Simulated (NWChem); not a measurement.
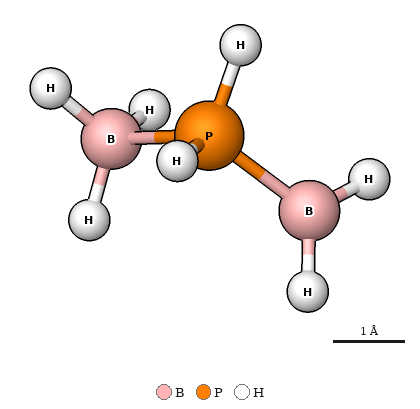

Fig. 1: The input geometry (ball-and-stick view, seen at a tilt).

Single-point calculation, with input and output: B₂PH₇ (part 1 of 2)

- system: B₂PH₇
- method: M11/6-31++G**, UKS, COSMO solvent cs2 (NWChem 7.3.0)

The geometry comes from this level: GFN2-xTB.

**Input file**
```
start b2h7p
title "B2H7P"
memory total 2200 mb

geometry noautosym nocenter noautoz
   B     -1.337570     0.322430    -1.001140
   P      0.153200     0.715070    -0.005340
   B      0.882520    -0.916050     0.770480
   H     -2.380750     0.267450    -0.477810
   H     -1.215440     0.004950    -2.117760
   H     -0.139400     1.691490     0.929760
   H      1.062190     1.429400    -0.765390
   H      1.832650    -0.554150     1.387120
   H      0.000570    -1.351600     1.443890
   H      1.142040    -1.608990    -0.163820
end

basis
   * library 6-31++G**
end

cosmo
   solvent cs2
end

dft
   xc m11
   odft
   grid medium
   convergence energy 1e-08
   iterations 100
   cdft 1 7 spin 1
   print low
end

task dft
```

Command:
```bash
nwchem b2h7p.nw > b2h7p.out
```

**Log**
```
Northwest Computational Chemistry Package (NWChem) 7.3.0
             --------------------------------------------------------

           Job information
           ---------------

    nwchem branch   = 7.3.0
    use scalapack   = T
    input           = b2h7p.nw
    prefix          = b2h7p.
    data base       = ./b2h7p.db
    status          = startup
    nproc           =        1

           Memory information
           ------------------

    heap     =     72089596 doubles =      550.0 Mbytes
    stack    =     72089601 doubles =      550.0 Mbytes
    global   =    144179200 doubles =     1100.0 Mbytes (distinct from heap & stack)
    total    =    288358397 doubles =     2200.0 Mbytes
    verify   = yes
    hardfail = no

           Directory information
           ---------------------

  0 permanent = .
  0 scratch   = .

                                NWChem Input Module
                                -------------------

                                       B2H7P
                                       -----

 Scaling coordinates for geometry "geometry" by  1.889725989
 (inverse scale =  0.529177249)

                             Geometry "geometry" -> ""
                             -------------------------

 Output coordinates in angstroms (scale by  1.889725989 to convert to a.u.)

  No.       Tag          Charge          X              Y              Z
 ---- ---------------- ---------- -------------- -------------- --------------
    1 B                    5.0000    -1.33757000     0.32243000    -1.00114000
    2 P                   15.0000     0.15320000     0.71507000    -0.00534000
    3 B                    5.0000     0.88252000    -0.91605000     0.77048000
    4 H                    1.0000    -2.38075000     0.26745000    -0.47781000
    5 H                    1.0000    -1.21544000     0.00495000    -2.11776000
    6 H                    1.0000    -0.13940000     1.69149000     0.92976000
    7 H                    1.0000     1.06219000     1.42940000    -0.76539000
    8 H                    1.0000     1.83265000    -0.55415000     1.38712000
    9 H                    1.0000     0.00057000    -1.35160000     1.44389000
   10 H                    1.0000     1.14204000    -1.60899000    -0.16382000

      Atomic Mass
      -----------

      B                 11.009310
      P                 30.973760
      H                  1.007825

 Effective nuclear repulsion energy (a.u.)      95.7488796732

            Nuclear Dipole moment (a.u.)
            ----------------------------
        X                 Y               Z
 ---------------- ---------------- ----------------
     0.6134239532    14.4308925118    -1.8848315983

            XYZ format geometry
            -------------------
    10
 geometry
 B                    -1.33757000     0.32243000    -1.00114000
 P                     0.15320000     0.71507000    -0.00534000
 B                     0.88252000    -0.91605000     0.77048000
 H                    -2.38075000     0.26745000    -0.47781000
 H                    -1.21544000     0.00495000    -2.11776000
 H                    -0.13940000     1.69149000     0.92976000
 H                     1.06219000     1.42940000    -0.76539000
 H                     1.83265000    -0.55415000     1.38712000
 H                     0.00057000    -1.35160000     1.44389000
 H                     1.14204000    -1.60899000    -0.16382000

 ==============================================================================
                                internuclear distances
 ------------------------------------------------------------------------------
       center one      |      center two      | atomic units |  angstroms
 ------------------------------------------------------------------------------
    2 P                |   1 B                |     3.46814  |     1.83526
    3 B                |   2 P                |     3.68102  |     1.94791
    4 H                |   1 B                |     2.20793  |     1.16838
    5 H                |   1 B                |     2.20584  |     1.16728
    6 H                |   2 P                |     2.61399  |     1.38327
    7 H                |   2 P                |     2.61453  |     1.38355
    8 H                |   3 B                |     2.24708  |     1.18910
    9 H                |   3 B                |     2.25268  |     1.19207
   10 H                |   3 B                |     2.25221  |     1.19182
 ------------------------------------------------------------------------------
                         number of included internuclear distances:          9
 ==============================================================================

 ==============================================================================
                                 internuclear angles
 ------------------------------------------------------------------------------
        center 1       |       center 2       |       center 3       |  degrees
 ------------------------------------------------------------------------------
    2 P                |   1 B                |   4 H                |   119.49
    2 P                |   1 B                |   5 H                |   119.49
    4 H                |   1 B                |   5 H                |   120.60
    1 B                |   2 P                |   3 B                |   109.94
    1 B                |   2 P                |   6 H                |   110.24
    1 B                |   2 P                |   7 H                |   110.25
    3 B                |   2 P                |   6 H                |   113.64
    3 B                |   2 P                |   7 H                |   113.90
    6 H                |   2 P                |   7 H                |    98.39
    2 P                |   3 B                |   8 H                |   104.53
    2 P                |   3 B                |   9 H                |   104.71
    2 P                |   3 B                |  10 H                |   104.84
    8 H                |   3 B                |   9 H                |   114.17
    8 H                |   3 B                |  10 H                |   114.17
    9 H                |   3 B                |  10 H                |   113.05
 ------------------------------------------------------------------------------
                            number of included internuclear angles:         15
 ==============================================================================

 Summary of "ao basis" -> "" (cartesian)
 ------------------------------------------------------------------------------
       Tag                 Description            Shells   Functions and Types
 ---------------- ------------------------------  ------  ---------------------
 *                         6-31++G**                  on all atoms

                                 NWChem DFT Module
                                 -----------------

                                       B2H7P

                      Basis "ao basis" -> "ao basis" (cartesian)
                      -----
  [basis functions not shown]

 Summary of "ao basis" -> "ao basis" (cartesian)
 ------------------------------------------------------------------------------
       Tag                 Description            Shells   Functions and Types
 ---------------- ------------------------------  ------  ---------------------
 B                         6-31++G**                 8       19   4s3p1d
 P                         6-31++G**                10       23   5s4p1d
 H                         6-31++G**                 4        6   3s1p

 in cosmo_initialize ...
 calling solv_data for solv:cs2

 solvent parameters
 solvname_short: cs2
 solvname_long:  carbon disulfide
 dielec:        2.6105

          ---------------
          -cosmo- solvent
          ---------------
 Cosmo: York-Karplus, doi: 10.1021/jp992097l
 dielectric constant -eps-     =   2.61
 screen = (eps-1)/(eps    )    =   0.61693
 surface charge correction     = lagrangian

   van der Waals surface
 --------------------------

 ---------- ATOMIC COORDINATES (A.U.) ------------ VDWR(ANG.) --
     1   -2.52764079    0.60930435   -1.89188028     2.047
     2    0.28950602    1.35128636   -0.01009114     2.106
     3    1.66772098   -1.73108349    1.45599608     2.047
     4   -4.49896515    0.50540722   -0.90292997     1.300
     5   -2.29684856    0.00935414   -4.00198611     1.300
     6   -0.26342780    3.19645261    1.75699164     1.300
     7    2.00724805    2.70117433   -1.44637737     1.300
     8    3.46320633   -1.04719166    2.62127671     1.300
     9    0.00107714   -2.55415365    2.72855646     1.300
    10    2.15814267   -3.04055022   -0.30957491     1.300
 number of segments per atom =         32
 number of   points per atom =         32
 atom (   nspa,  nppa )
 ----------------------
    1 (     20,     0 )       0
    2 (     14,     0 )       0
    3 (     20,     0 )       0
    4 (     16,     0 )       0
    5 (     14,     0 )       0
    6 (     16,     0 )       0
    7 (     16,     0 )       0
    8 (     15,     0 )       0
    9 (     15,     0 )       0
   10 (     15,     0 )       0
 number of -cosmo- surface points =      161
 molecular surface =    116.227 angstrom**2
 molecular volume  =     94.875 angstrom**3
 G(cav/disp)       =      1.441 kcal/mol
 -lineq- algorithm             =   0
 -bem- low  level              =   2
 -bem- from -octahedral-
 gaussian surface charge width =   4.50000
 degree of switching           =   1.00000
 switching function tolerance  =   0.00010
 atomic radii =
 --------------
    1  5.000  2.047
    2 15.000  2.106
    3  5.000  2.047
    4  1.000  1.300
    5  1.000  1.300
    6  1.000  1.300
    7  1.000  1.300
    8  1.000  1.300
    9  1.000  1.300
   10  1.000  1.300
 ...... end of -cosmo- initialization ......

  int_init: cando_txs set to always be  F
  Caching 1-el integrals
   Time after variat. SCF:      0.6
   Time prior to 1st pass:      0.6

           Memory utilization after 1st SCF pass:
           Heap Space remaining (MW):       37.22            37218220
          Stack Space remaining (MW):       72.09            72088372
```

The NWChem run behind this (10 atoms in its input) took 4 min of wall time on one thread of Intel Xeon Platinum 8488C (Sapphire Rapids). The host was shared with other jobs.
